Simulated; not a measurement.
# H₃ClO: infrared and Raman lines

H₃ClO (space group R3m, No. 160); a = 4.738 Å and c = 9.769 Å. The modes were computed with PBEsol by linear response (a plane-wave cutoff of 1143 eV and 6 × 6 × 6 k-points), at the computed lattice constants. Each line is drawn with a width of 10 cm⁻¹, chosen for the plot; the lines are those of transverse modes, and the longitudinal ones of polar modes lie higher.

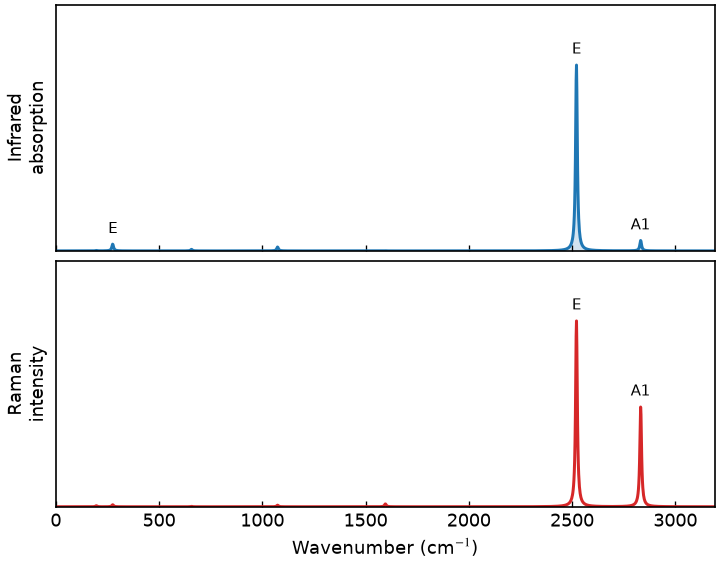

The primitive cell has five atoms, so there are 12 optical modes at the zone centre; they fall on eight frequencies. In the infrared spectrum the E mode at 2521.2 cm⁻¹ stands out. The strongest Raman line is the E one at 2521.2 cm⁻¹. The crystal lacks a centre of inversion, which lets modes appear in both spectra: 275, 1074, 2521 and 2832 cm⁻¹. The mode at 611 cm⁻¹ has next to no strength in either spectrum. Away from the zone centre this structure has imaginary frequencies with PBEsol, so it isn't stable at this level.

The structure is taken as given: this run doesn't tell whether it is the form that the compound takes at room conditions.

The run (DFPT phonons and Raman tensors, PBEsol, H3ClO, 5 atoms, k-mesh 6×6×6, cutoff 1142.9 eV) took 5.5 min on 4 threads of Arm Neoverse N1, shared host.
